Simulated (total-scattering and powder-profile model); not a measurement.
# G(r) of Sr₂MnSi₂O₇ with X-rays and with neutrons

Sr₂MnSi₂O₇, tetragonal, space group P4̄2₁m (No. 113), with a = 8.132 Å and c = 5.159 Å. Both functions were computed from this structure, cut at Q = 25 Å⁻¹.

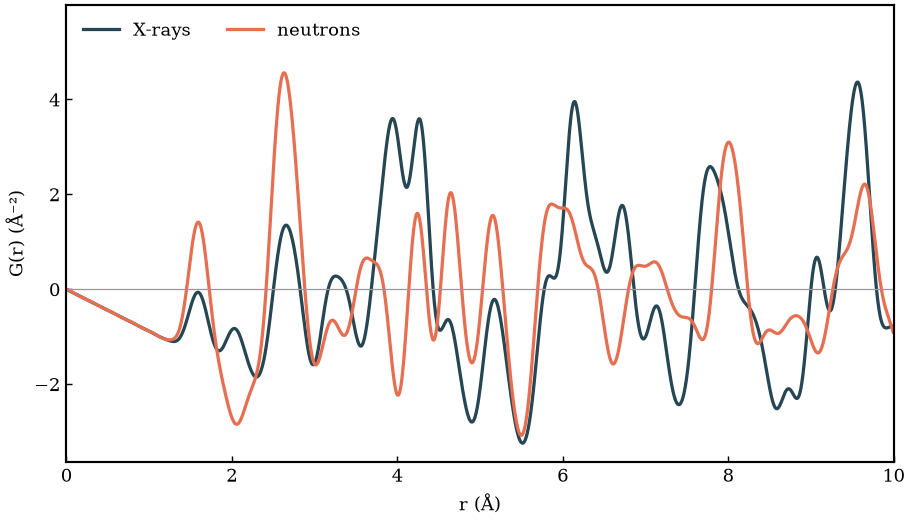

Every pair of atoms contributes at the same distance to both curves, but not with the same weight, since it counts by the product of what both atoms scatter. Sr–Mn pairs, nearest at 3.96 Å, have a weight of 4.00 with X-rays and −1.07 with neutrons (1 would be a pair of average scatterers). With a negative weight such pairs lower the curve where they lie. X-rays weigh atoms by their electrons (Sr 38, Mn 25, Si 14 and O 8), neutrons by nuclear scattering lengths (Sr 7.0 fm, Mn −3.7 fm, Si 4.1 fm and O 5.8 fm).
